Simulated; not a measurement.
# BeSe: ε₂ with and without spin–orbit coupling

BeSe, cubic, space group F4̄3m (No. 216), a = 5.070 Å. Both runs use PBE on 10 × 10 × 10 k-points, for independent particles; one adds spin–orbit coupling. The plot shows ε₂.

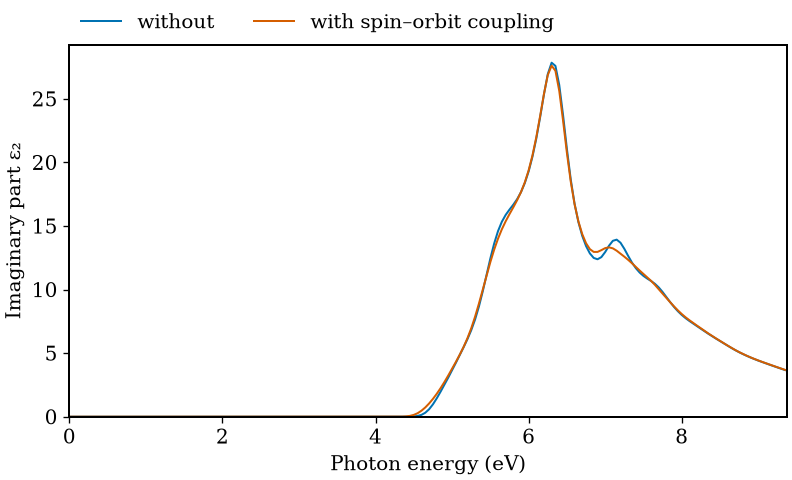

| run | smallest vertical gap (eV) | ε∞ | one peak of ε₂ (eV) |
| --- | --- | --- | --- |
| without | 4.69 | 6.52 | 6.3 |
| with spin–orbit coupling | 4.55 | 6.53 | 6.3 |

The coupling changes the smallest vertical gap by −0.14 eV. In the range drawn the two curves lie at most 3 % of the tallest peak apart. Small bumps can be left over from the k-mesh. The attraction between electron and hole is left out; it would move strength to lower energies. Local fields are left out. The smallest gap of all, 2.54 eV on the mesh, is indirect; the weak absorption that sets in there needs phonons and is missing here. PBE as a rule gives too small a gap.

Values given without a source come from calculations.

Run times and hardware (SCF and optical response, BeSe, 2 atoms, k-mesh 8×8×8, cutoff 420 eV, dense mesh 10×10×10), all on 4 threads of Arm Neoverse V1, shared host:

| level | wall time |
| --- | --- |
| PBE | 6.6 s |
| PBE, spin-orbit | 38 s |
